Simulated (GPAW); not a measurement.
# The band structure of MoS₂

A single layer of MoS₂ with a hexagonal cell, 3.1 Å from its lowest to its highest nuclei, with a = 3.169 Å in the plane. These bands were taken from a PBE calculation by GPAW (a plane-wave cutoff of 450 eV). Dots are the computed points. Zero is the top of the valence band.

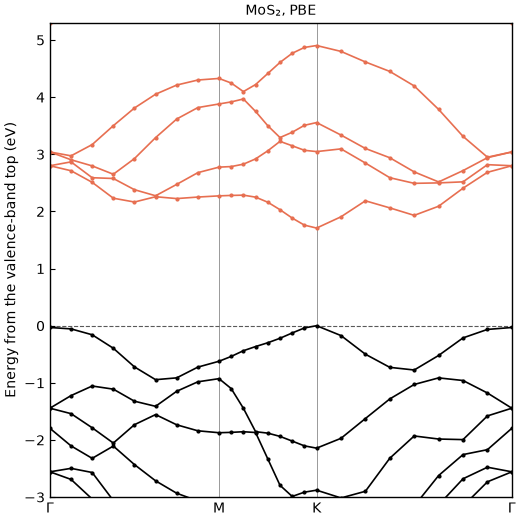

**Where on the path does the valence band peak?** At K.

**Where is the bottom of the conduction band?** At K.

**Is the gap on this path direct, and how large is it?** Direct, 1.71 eV.

Gaps from PBE tend to fall short of measured ones, often by a third or more. Spin–orbit coupling isn't included.

Wall times in the study that this comes from, which may hold more runs than are used here (GPAW, PBE, MoS2, 3 atoms, cutoff 450 eV), all on 4 MPI ranks of Arm Neoverse V2, shared host:

| run | k-mesh | wall time |
| --- | --- | --- |
| SCF | 12×12×1 | 6.7 s |
| bands | – | 7.2 s |

Each time is that of one step. Some steps read the files of earlier runs, which need not all be listed here.
